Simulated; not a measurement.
**Cu: a two-dimensional strain map**

The task, for Cu: map the energy over biaxial and axial strain.

Program: an electronic-structure code. Level of theory: DFT PBEsol, scalar-relativistic, plane waves, PAW. These are calculated values, not measurements.

## 1. The structure to begin with

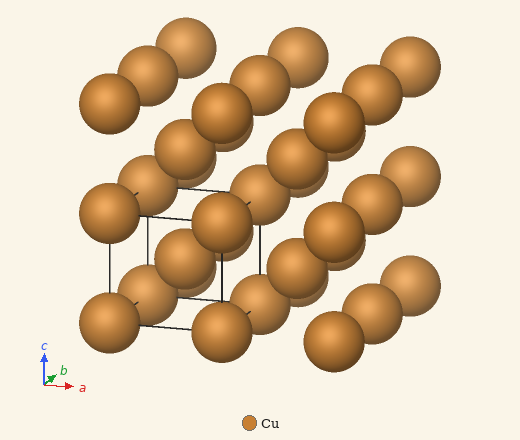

Start, viewed slightly off an axis; copper orange. 2×2×2 cells are drawn. Atoms on the faces are drawn again on the opposite ones. The cell drawn here is the conventional one.

As a file:

```cif
data_structure
_symmetry_space_group_name_H-M 'P 1'
_symmetry_Int_Tables_number 1
_cell_length_a 2.4611
_cell_length_b 2.4611
_cell_length_c 2.4611
_cell_angle_alpha 108.218
_cell_angle_beta 108.218
_cell_angle_gamma 112.008
_cell_volume 11.46
loop_
_atom_site_label
_atom_site_type_symbol
_atom_site_fract_x
_atom_site_fract_y
_atom_site_fract_z
_atom_site_occupancy
Cu1 Cu 0.00000 0.00000 0.00000 1
```

It goes back to an entry of the Materials Project, which need not be the stable form.

No relaxation comes first: the listed cell is the starting point.

## 2. Zero of energy

Reference values: F = -6588.7351 eV; pressure -1.43 GPa; largest force 0.000 eV/Å; gap on the mesh none (metal). It was computed beforehand with the settings of the runs below.

## 3. The scan: a two-dimensional strain map

The cell is strained by p along both x and y and by q along z, with fractional coordinates fixed.

## 4. At p = -0.080, q = -0.080

Contents of input.yaml:

```yaml
crystal:
  lattice:
    - [-1.3273698544, 1.3273698544, 1.265994934]
    - [1.3273698544, -1.3273698544, 1.265994934]
    - [1.3273698544, 1.3273698544, -1.265994934]
  atoms:
    - { symbol: Cu, position: [0.0, 0.0, 0.0] }
basis:
  ecutwfc: 420
kpoints:
  mp_grid: { grid: [24, 24, 24] }
hamiltonian:
  xc: pbesol
scf:
  occupations: { method: gaussian, width: 0.15 }
output:
  forces: true
  stress: true
  eigenvalues: true
```

Command:

```bash
> dft run input.yaml --threads 1 --pin off --max-ram 2560MiB --backend cpu --events-out ev --progress --plain --runs-dir out
```

Log (excerpt; [...] marks lines left out):

```text
Warning: RAYON_NUM_THREADS=1 ignored (pool sized by the plan → 1); use --threads N
[...]
Pseudopotentials: kind: paw
Pseudopotential: Cu, paw, valence charge 19, recommended cutoff 420 eV (normal), Cu.paw
Functional definition: PBEsol
[...]
Crystal: 1 atoms, lattice volume = 8.922 Å³
Basis set: ecut = 420 eV, 177 PW (Γ), exchange–correlation on 32×32×32 points (8 copies of the dense FFT grid, shifted against one another)
Bands: 14, of which v1, the nominal top of the filled ones, is band 10 counted from 1 (9 counted from 0)
Symmetry: 16 space group operations
Space group: I4/mmm (ITA 139), of the structure as read, at distance tolerance 2.1e-5 Å
k-points: 1063 of 13824
[...]
SCF converged after 6 iterations
Free energy (F): -6588.299229 eV
[...]
E sigma→0 (E₀):  -6588.297727 eV
Entropy (-TS):   -0.003004 eV (-3.004 meV/atom)
Fermi energy:    23.660444 eV
[...]
--- Forces (eV/Å), atoms counted from 1 ---
  atom   1  Cu     0.00000000    -0.00000000     0.00000000
[...]
--- Stress (GPa, compression-positive) ---
       72.559150       0.000000       0.000000
        0.000000      72.559150       0.000000
       -0.000000       0.000000      73.589603
  P = ⅓ Tr σ = 72.9026 GPa (729.026 kbar)
--- Band table (eV; the first three rows and the last of 1063) ---
  k-point 0: bands = ["-89.5092", "-46.8580", "-46.8525", "-46.8525", "11.7432", "19.2252", "19.5150", "19.5150", "20.7909", "21.1057", "50.8438", "50.8438", "52.2291", "56.3412"]
[...]
```

Wall time 4.4 s (1 thread of Intel Xeon 6975P-C (Granite Rapids), shared host); peak memory 0.45 GiB.

## 5. At p = -0.080, q = 0.000

Edit input.yaml of step 4 so:

```diff
@@ -2,5 +2,5 @@
   lattice:
-    - [-1.3273698544, 1.3273698544, 1.265994934]
-    - [1.3273698544, -1.3273698544, 1.265994934]
-    - [1.3273698544, 1.3273698544, -1.265994934]
+    - [-1.3273698544, 1.3273698544, 1.37608145]
+    - [1.3273698544, -1.3273698544, 1.37608145]
+    - [1.3273698544, 1.3273698544, -1.37608145]
   atoms:
```

Command:

```bash
> dft run input.yaml --threads 1 --pin off --max-ram 2560MiB --backend cpu --events-out ev --progress --plain --runs-dir out
```

Log (excerpt; [...] marks lines left out):

```text
[...]
SCF converged after 6 iterations
Free energy (F): -6588.564463 eV
[...]
E sigma→0 (E₀):  -6588.562845 eV
Entropy (-TS):   -0.003234 eV (-3.234 meV/atom)
Fermi energy:    21.335259 eV
[...]
--- Forces (eV/Å), atoms counted from 1 ---
  atom   1  Cu     0.00000000     0.00000000    -0.00000000
[...]
--- Stress (GPa, compression-positive) ---
       38.618270      -0.000000      -0.000000
       -0.000000      38.618270       0.000000
        0.000000       0.000000      39.073025
  P = ⅓ Tr σ = 38.7699 GPa (387.699 kbar)
--- Band table (eV; the first three rows and the last of 1063) ---
  k-point 0: bands = ["-91.5228", "-48.9147", "-48.9147", "-48.9120", "10.2107", "17.4275", "17.4275", "17.6100", "18.7582", "18.9513", "47.6746", "48.5024", "48.5024", "52.8248"]
[...]
```

Run time: 4.4 s. Hardware: 1 thread of Intel Xeon 6975P-C (Granite Rapids), shared host; peak memory 0.46 GiB.

## 6. p = -0.080, q = 0.080

Edit input.yaml of step 5 so:

```diff
@@ -2,5 +2,5 @@
   lattice:
-    - [-1.3273698544, 1.3273698544, 1.37608145]
-    - [1.3273698544, -1.3273698544, 1.37608145]
-    - [1.3273698544, 1.3273698544, -1.37608145]
+    - [-1.3273698544, 1.3273698544, 1.486167966]
+    - [1.3273698544, -1.3273698544, 1.486167966]
+    - [1.3273698544, 1.3273698544, -1.486167966]
   atoms:
```

Command:

```bash
> dft run input.yaml --threads 1 --pin off --max-ram 2560MiB --backend cpu --events-out ev --progress --plain --runs-dir out
```

Log (excerpt; [...] marks lines left out):

```text
[...]
SCF converged after 6 iterations
Free energy (F): -6588.699839 eV
[...]
E sigma→0 (E₀):  -6588.698054 eV
Entropy (-TS):   -0.003569 eV (-3.569 meV/atom)
Fermi energy:    19.364209 eV
[...]
--- Forces (eV/Å), atoms counted from 1 ---
  atom   1  Cu     0.00000000     0.00000000     0.00000000
[...]
--- Stress (GPa, compression-positive) ---
       15.424235       0.000000       0.000000
        0.000000      15.424235      -0.000000
        0.000000       0.000000      18.387016
  P = ⅓ Tr σ = 16.4118 GPa (164.118 kbar)
--- Band table (eV; the first three rows and the last of 1063) ---
  k-point 0: bands = ["-93.2413", "-50.6674", "-50.6674", "-50.6607", "8.9251", "15.7274", "15.7274", "16.1980", "16.7545", "17.2436", "44.0692", "45.9992", "45.9992", "48.4296"]
[...]
```

Run time: 4.7 s. Hardware: 1 thread of Intel Xeon 6975P-C (Granite Rapids), shared host; peak memory 0.47 GiB.

## 7. p = 0.000, q = -0.080

Edit input.yaml of step 6 so:

```diff
@@ -2,5 +2,5 @@
   lattice:
-    - [-1.3273698544, 1.3273698544, 1.486167966]
-    - [1.3273698544, -1.3273698544, 1.486167966]
-    - [1.3273698544, 1.3273698544, -1.486167966]
+    - [-1.44279332, 1.44279332, 1.265994934]
+    - [1.44279332, -1.44279332, 1.265994934]
+    - [1.44279332, 1.44279332, -1.265994934]
   atoms:
```

Command:

```bash
> dft run input.yaml --threads 1 --pin off --max-ram 2560MiB --backend cpu --events-out ev --progress --plain --runs-dir out
```

Log (excerpt; [...] marks lines left out):

```text
Warning: RAYON_NUM_THREADS=1 ignored (pool sized by the plan → 1); use --threads N
[...]
[... 3 set-up lines as earlier in the session ...]
[...]
Crystal: 1 atoms, lattice volume = 10.541 Å³
Basis set: ecut = 420 eV, 201 PW (Γ), exchange–correlation on 36×36×36 points (8 copies of the dense FFT grid, shifted against one another)
[...]
--- Forces (eV/Å), atoms counted from 1 ---
  atom   1  Cu     0.00000000     0.00000000     0.00000000
[...]
--- Stress (GPa, compression-positive) ---
       14.165020       0.000000       0.000000
        0.000000      14.165020       0.000000
       -0.000000       0.000000      18.102049
  P = ⅓ Tr σ = 15.4774 GPa (154.774 kbar)
--- Band table (eV; the first three rows and the last of 1063) ---
  k-point 0: bands = ["-93.3851", "-50.8216", "-50.8045", "-50.8045", "8.8241", "15.3239", "15.9791", "15.9791", "16.4697", "17.1863", "43.5585", "43.5585", "47.8395", "47.9387"]
[...]
```

Run time: 4.4 s. Hardware: 1 thread of Intel Xeon 6975P-C (Granite Rapids), shared host; peak memory 0.47 GiB.

## 8. p = 0.000, q = 0.080

Edit input.yaml of step 7 so:

```diff
@@ -2,5 +2,5 @@
   lattice:
-    - [-1.44279332, 1.44279332, 1.265994934]
-    - [1.44279332, -1.44279332, 1.265994934]
-    - [1.44279332, 1.44279332, -1.265994934]
+    - [-1.44279332, 1.44279332, 1.486167966]
+    - [1.44279332, -1.44279332, 1.486167966]
+    - [1.44279332, 1.44279332, -1.486167966]
   atoms:
```

Command:

```bash
> dft run input.yaml --threads 1 --pin off --max-ram 2560MiB --backend cpu --events-out ev --progress --plain --runs-dir out
```

Log (excerpt; [...] marks lines left out):

```text
[...]
SCF converged after 6 iterations
Free energy (F): -6588.695821 eV
[...]
E sigma→0 (E₀):  -6588.693469 eV
Entropy (-TS):   -0.004704 eV (-4.704 meV/atom)
Fermi energy:    15.593658 eV
[...]
--- Forces (eV/Å), atoms counted from 1 ---
  atom   1  Cu     0.00000000    -0.00000000     0.00000000
[...]
--- Stress (GPa, compression-positive) ---
      -11.642377       0.000000       0.000000
        0.000000     -11.642377       0.000000
       -0.000000      -0.000000     -11.135768
  P = ⅓ Tr σ = -11.4735 GPa (-114.735 kbar)
--- Band table (eV; the first three rows and the last of 1063) ---
  k-point 0: bands = ["-96.5422", "-54.0144", "-54.0144", "-54.0125", "6.5164", "12.6301", "12.6301", "12.7344", "13.5712", "13.6798", "39.7964", "40.3329", "40.3329", "42.2344"]
[...]
```

Run time: 4.7 s. Hardware: 1 thread of Intel Xeon 6975P-C (Granite Rapids), shared host; peak memory 0.48 GiB.

## 9. p = 0.080, q = -0.080

Edit input.yaml of step 8 so:

```diff
@@ -2,5 +2,5 @@
   lattice:
-    - [-1.44279332, 1.44279332, 1.486167966]
-    - [1.44279332, -1.44279332, 1.486167966]
-    - [1.44279332, 1.44279332, -1.486167966]
+    - [-1.5582167856, 1.5582167856, 1.265994934]
+    - [1.5582167856, -1.5582167856, 1.265994934]
+    - [1.5582167856, 1.5582167856, -1.265994934]
   atoms:
```

Command:

```bash
> dft run input.yaml --threads 1 --pin off --max-ram 2560MiB --backend cpu --events-out ev --progress --plain --runs-dir out
```

Log (excerpt; [...] marks lines left out):

```text
[...]
SCF converged after 6 iterations
Free energy (F): -6588.685807 eV
[...]
E sigma→0 (E₀):  -6588.683550 eV
Entropy (-TS):   -0.004515 eV (-4.515 meV/atom)
Fermi energy:    15.753367 eV
[...]
--- Forces (eV/Å), atoms counted from 1 ---
  atom   1  Cu     0.00000000     0.00000000    -0.00000000
[...]
--- Stress (GPa, compression-positive) ---
      -11.453966       0.000000       0.000000
        0.000000     -11.453966       0.000000
        0.000000       0.000000      -4.672526
  P = ⅓ Tr σ = -9.1935 GPa (-91.935 kbar)
--- Band table (eV; the first three rows and the last of 1063) ---
  k-point 0: bands = ["-96.4330", "-53.9181", "-53.8931", "-53.8931", "6.5977", "12.3173", "13.0835", "13.1738", "13.1738", "14.0255", "36.9157", "36.9157", "40.4448", "41.6860"]
[...]
```

Wall time 4.7 s (1 thread of Intel Xeon 6975P-C (Granite Rapids), shared host); peak memory 0.48 GiB.

## 10. p = 0.080, q = 0.000

Edit input.yaml of step 9 so:

```diff
@@ -2,5 +2,5 @@
   lattice:
-    - [-1.5582167856, 1.5582167856, 1.265994934]
-    - [1.5582167856, -1.5582167856, 1.265994934]
-    - [1.5582167856, 1.5582167856, -1.265994934]
+    - [-1.5582167856, 1.5582167856, 1.37608145]
+    - [1.5582167856, -1.5582167856, 1.37608145]
+    - [1.5582167856, 1.5582167856, -1.37608145]
   atoms:
```

Command:

```bash
> dft run input.yaml --threads 1 --pin off --max-ram 2560MiB --backend cpu --events-out ev --progress --plain --runs-dir out
```

Log (excerpt; [...] marks lines left out):

```text
Warning: RAYON_NUM_THREADS=1 ignored (pool sized by the plan → 1); use --threads N
[...]
[... 3 set-up lines as earlier in the session ...]
[...]
Crystal: 1 atoms, lattice volume = 13.365 Å³
Basis set: ecut = 420 eV, 273 PW (Γ), exchange–correlation on 36×36×36 points (8 copies of the dense FFT grid, shifted against one another)
[...]
--- Forces (eV/Å), atoms counted from 1 ---
  atom   1  Cu     0.00000000     0.00000000     0.00000000
[...]
--- Stress (GPa, compression-positive) ---
      -17.638905       0.000000       0.000000
        0.000000     -17.638905      -0.000000
        0.000000       0.000000     -17.532239
  P = ⅓ Tr σ = -17.6033 GPa (-176.033 kbar)
--- Band table (eV; the first three rows and the last of 1063) ---
  k-point 0: bands = ["-97.8844", "-55.3796", "-55.3674", "-55.3674", "5.5552", "11.1140", "11.5483", "11.5483", "11.9330", "12.3998", "35.9198", "35.9198", "39.1125", "39.7813"]
[...]
```

It took 4.8 s on 1 thread of Intel Xeon 6975P-C (Granite Rapids), shared host; peak memory 0.49 GiB.

## 11. At p = 0.080, q = 0.080

Edit input.yaml of step 10 so:

```diff
@@ -2,5 +2,5 @@
   lattice:
-    - [-1.5582167856, 1.5582167856, 1.37608145]
-    - [1.5582167856, -1.5582167856, 1.37608145]
-    - [1.5582167856, 1.5582167856, -1.37608145]
+    - [-1.5582167856, 1.5582167856, 1.486167966]
+    - [1.5582167856, -1.5582167856, 1.486167966]
+    - [1.5582167856, 1.5582167856, -1.486167966]
   atoms:
```

Command:

```bash
> dft run input.yaml --threads 1 --pin off --max-ram 2560MiB --backend cpu --events-out ev --progress --plain --runs-dir out
```

Log (excerpt; [...] marks lines left out):

```text
[...]
SCF converged after 6 iterations
Free energy (F): -6588.470505 eV
[...]
E sigma→0 (E₀):  -6588.467999 eV
Entropy (-TS):   -0.005011 eV (-5.011 meV/atom)
Fermi energy:    12.678971 eV
[...]
--- Forces (eV/Å), atoms counted from 1 ---
  atom   1  Cu     0.00000000     0.00000000     0.00000000
[...]
--- Stress (GPa, compression-positive) ---
      -21.414941       0.000000      -0.000000
        0.000000     -21.414941       0.000000
       -0.000000       0.000000     -22.002670
  P = ⅓ Tr σ = -21.6109 GPa (-216.109 kbar)
--- Band table (eV; the first three rows and the last of 1063) ---
  k-point 0: bands = ["-99.1194", "-56.6217", "-56.6186", "-56.6186", "4.6820", "10.0770", "10.2173", "10.2173", "10.8539", "11.0010", "35.0872", "35.0872", "36.4368", "36.7209"]
[...]
```

Wall time 5.6 s (1 thread of Intel Xeon 6975P-C (Granite Rapids), shared host); peak memory 0.51 GiB.

## 12. p = -0.080, q = -0.040

Edit input.yaml of step 11 so:

```diff
@@ -2,5 +2,5 @@
   lattice:
-    - [-1.5582167856, 1.5582167856, 1.486167966]
-    - [1.5582167856, -1.5582167856, 1.486167966]
-    - [1.5582167856, 1.5582167856, -1.486167966]
+    - [-1.3273698544, 1.3273698544, 1.321038192]
+    - [1.3273698544, -1.3273698544, 1.321038192]
+    - [1.3273698544, 1.3273698544, -1.321038192]
   atoms:
```

Command:

```bash
> dft run input.yaml --threads 1 --pin off --max-ram 2560MiB --backend cpu --events-out ev --progress --plain --runs-dir out
```

Log (excerpt; [...] marks lines left out):

```text
[...]
SCF converged after 6 iterations
Free energy (F): -6588.452660 eV
[...]
E sigma→0 (E₀):  -6588.451068 eV
Entropy (-TS):   -0.003183 eV (-3.183 meV/atom)
Fermi energy:    22.456212 eV
[...]
--- Forces (eV/Å), atoms counted from 1 ---
  atom   1  Cu     0.00000000    -0.00000000     0.00000000
[...]
--- Stress (GPa, compression-positive) ---
       53.970675       0.000000      -0.000000
        0.000000      53.970675       0.000000
        0.000000       0.000000      54.031227
  P = ⅓ Tr σ = 53.9909 GPa (539.909 kbar)
--- Band table (eV; the first three rows and the last of 1063) ---
  k-point 0: bands = ["-90.5560", "-47.9264", "-47.9261", "-47.9261", "10.9419", "18.3897", "18.4165", "18.4165", "19.8567", "19.8851", "49.6895", "49.6895", "49.8143", "54.8663"]
[...]
```

It took 4.4 s on 1 thread of Intel Xeon 6975P-C (Granite Rapids), shared host; peak memory 0.46 GiB.

## 13. Point p = -0.080, q = 0.040

Edit input.yaml of step 12 so:

```diff
@@ -2,5 +2,5 @@
   lattice:
-    - [-1.3273698544, 1.3273698544, 1.321038192]
-    - [1.3273698544, -1.3273698544, 1.321038192]
-    - [1.3273698544, 1.3273698544, -1.321038192]
+    - [-1.3273698544, 1.3273698544, 1.431124708]
+    - [1.3273698544, -1.3273698544, 1.431124708]
+    - [1.3273698544, 1.3273698544, -1.431124708]
   atoms:
```

Command:

```bash
> dft run input.yaml --threads 1 --pin off --max-ram 2560MiB --backend cpu --events-out ev --progress --plain --runs-dir out
```

Log (excerpt; [...] marks lines left out):

```text
Warning: RAYON_NUM_THREADS=1 ignored (pool sized by the plan → 1); use --threads N
[...]
[... 3 set-up lines as earlier in the session ...]
[...]
Crystal: 1 atoms, lattice volume = 10.086 Å³
Basis set: ecut = 420 eV, 193 PW (Γ), exchange–correlation on 32×32×32 points (8 copies of the dense FFT grid, shifted against one another)
[...]
--- Forces (eV/Å), atoms counted from 1 ---
  atom   1  Cu     0.00000000     0.00000000     0.00000000
[...]
--- Stress (GPa, compression-positive) ---
       25.916055       0.000000       0.000000
        0.000000      25.916055      -0.000000
        0.000000       0.000000      27.525159
  P = ⅓ Tr σ = 26.4524 GPa (264.524 kbar)
--- Band table (eV; the first three rows and the last of 1063) ---
  k-point 0: bands = ["-92.4150", "-49.8254", "-49.8254", "-49.8204", "9.5410", "16.5357", "16.5357", "16.8816", "17.7176", "18.0799", "45.7703", "47.2699", "47.2699", "50.7892"]
[...]
```

Run time: 4.5 s. Hardware: 1 thread of Intel Xeon 6975P-C (Granite Rapids), shared host; peak memory 0.47 GiB.

## 14. Point p = -0.040, q = -0.080

Edit input.yaml of step 13 so:

```diff
@@ -2,5 +2,5 @@
   lattice:
-    - [-1.3273698544, 1.3273698544, 1.431124708]
-    - [1.3273698544, -1.3273698544, 1.431124708]
-    - [1.3273698544, 1.3273698544, -1.431124708]
+    - [-1.3850815872, 1.3850815872, 1.265994934]
+    - [1.3850815872, -1.3850815872, 1.265994934]
+    - [1.3850815872, 1.3850815872, -1.265994934]
   atoms:
```

Command:

```bash
> dft run input.yaml --threads 1 --pin off --max-ram 2560MiB --backend cpu --events-out ev --progress --plain --runs-dir out
```

Log (excerpt; [...] marks lines left out):

```text
[...]
SCF converged after 6 iterations
Free energy (F): -6588.565219 eV
[...]
E sigma→0 (E₀):  -6588.563447 eV
Entropy (-TS):   -0.003545 eV (-3.545 meV/atom)
Fermi energy:    21.284519 eV
[...]
--- Forces (eV/Å), atoms counted from 1 ---
  atom   1  Cu     0.00000000    -0.00000000     0.00000000
[...]
--- Stress (GPa, compression-positive) ---
       37.579739      -0.000000       0.000000
       -0.000000      37.579739      -0.000000
        0.000000       0.000000      40.202670
  P = ⅓ Tr σ = 38.4540 GPa (384.540 kbar)
--- Band table (eV; the first three rows and the last of 1063) ---
  k-point 0: bands = ["-91.5665", "-48.9653", "-48.9544", "-48.9544", "10.1807", "17.1423", "17.6403", "17.6403", "18.4969", "19.0390", "47.1306", "47.1306", "49.9019", "52.1651"]
[...]
```

It took 4.4 s on 1 thread of Intel Xeon 6975P-C (Granite Rapids), shared host; peak memory 0.46 GiB.

## 15. Point p = -0.040, q = 0.000

Edit input.yaml of step 14 so:

```diff
@@ -2,5 +2,5 @@
   lattice:
-    - [-1.3850815872, 1.3850815872, 1.265994934]
-    - [1.3850815872, -1.3850815872, 1.265994934]
-    - [1.3850815872, 1.3850815872, -1.265994934]
+    - [-1.3850815872, 1.3850815872, 1.37608145]
+    - [1.3850815872, -1.3850815872, 1.37608145]
+    - [1.3850815872, 1.3850815872, -1.37608145]
   atoms:
```

Command:

```bash
> dft run input.yaml --threads 1 --pin off --max-ram 2560MiB --backend cpu --events-out ev --progress --plain --runs-dir out
```

Log (excerpt; [...] marks lines left out):

```text
Warning: RAYON_NUM_THREADS=1 ignored (pool sized by the plan → 1); use --threads N
[...]
[... 3 set-up lines as earlier in the session ...]
[...]
Crystal: 1 atoms, lattice volume = 10.560 Å³
Basis set: ecut = 420 eV, 201 PW (Γ), exchange–correlation on 36×36×36 points (8 copies of the dense FFT grid, shifted against one another)
[...]
--- Forces (eV/Å), atoms counted from 1 ---
  atom   1  Cu     0.00000000     0.00000000     0.00000000
[...]
--- Stress (GPa, compression-positive) ---
       14.414097       0.000000       0.000000
        0.000000      14.414097       0.000000
        0.000000       0.000000      14.420374
  P = ⅓ Tr σ = 14.4162 GPa (144.162 kbar)
--- Band table (eV; the first three rows and the last of 1063) ---
  k-point 0: bands = ["-93.4176", "-50.8441", "-50.8437", "-50.8437", "8.7966", "15.6481", "15.6783", "15.6783", "16.8717", "16.9035", "45.2225", "45.2225", "45.3802", "49.5840"]
[...]
```

It took 4.7 s on 1 thread of Intel Xeon 6975P-C (Granite Rapids), shared host; peak memory 0.47 GiB.

## 16. Point p = -0.040, q = 0.080

Edit input.yaml of step 15 so:

```diff
@@ -2,5 +2,5 @@
   lattice:
-    - [-1.3850815872, 1.3850815872, 1.37608145]
-    - [1.3850815872, -1.3850815872, 1.37608145]
-    - [1.3850815872, 1.3850815872, -1.37608145]
+    - [-1.3850815872, 1.3850815872, 1.486167966]
+    - [1.3850815872, -1.3850815872, 1.486167966]
+    - [1.3850815872, 1.3850815872, -1.486167966]
   atoms:
```

Command:

```bash
> dft run input.yaml --threads 1 --pin off --max-ram 2560MiB --backend cpu --events-out ev --progress --plain --runs-dir out
```

Log (excerpt; [...] marks lines left out):

```text
[...]
SCF converged after 6 iterations
Free energy (F): -6588.737275 eV
[...]
E sigma→0 (E₀):  -6588.735142 eV
Entropy (-TS):   -0.004266 eV (-4.266 meV/atom)
Fermi energy:    17.360135 eV
[...]
--- Forces (eV/Å), atoms counted from 1 ---
  atom   1  Cu    -0.00000000     0.00000000    -0.00000000
[...]
--- Stress (GPa, compression-positive) ---
       -1.143386      -0.000000      -0.000000
       -0.000000      -1.143386       0.000000
       -0.000000       0.000000       0.224236
  P = ⅓ Tr σ = -0.6875 GPa (-6.875 kbar)
--- Band table (eV; the first three rows and the last of 1063) ---
  k-point 0: bands = ["-94.9959", "-52.4482", "-52.4482", "-52.4446", "7.6357", "14.0782", "14.0782", "14.3486", "15.0772", "15.3574", "41.7993", "43.0031", "43.0031", "45.1806"]
[...]
```

It took 4.7 s on 1 thread of Intel Xeon 6975P-C (Granite Rapids), shared host; peak memory 0.48 GiB.

(Part 1 of 2 ends here.)
